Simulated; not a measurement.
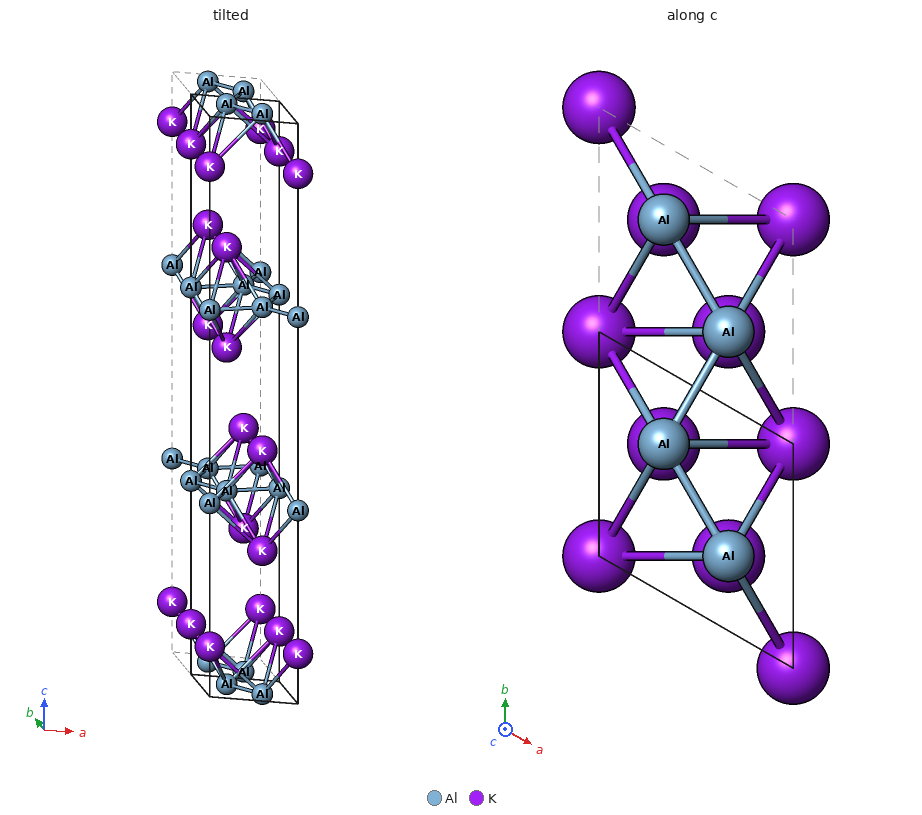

Drawn in the ball-and-stick manner and seen slightly off an axis and along the c axis. A 1×2×1 array of cells is drawn; the conventional unit cell has the solid edges.

Describe the arrangement of the atoms.

- The material is KAl.
- Space group R-3m (No. 166), lattice rhombohedral (trigonal R).
- Content of the cell: 6 K, 6 Al (Z = 6).
- Al bonds to six K and three Al. K bonds to six Al.
- The bonds build KAl layers parallel to (001).

Its origin is a structure as deposited in the Crystallography Open Database, with elements exchanged, so it need not be a known form of the compound. The geometry comes from a coarse first relaxation with DFT r2SCAN, scalar-relativistic, plane waves, PAW.

Run time: the r2SCAN cell relaxation behind this (4 atoms in its input) took 2.5 min on one thread of virtual AMD Turin (Zen 5), with a peak memory of 0.89 GiB. The host was shared, so the time is rough. The program was a development build.
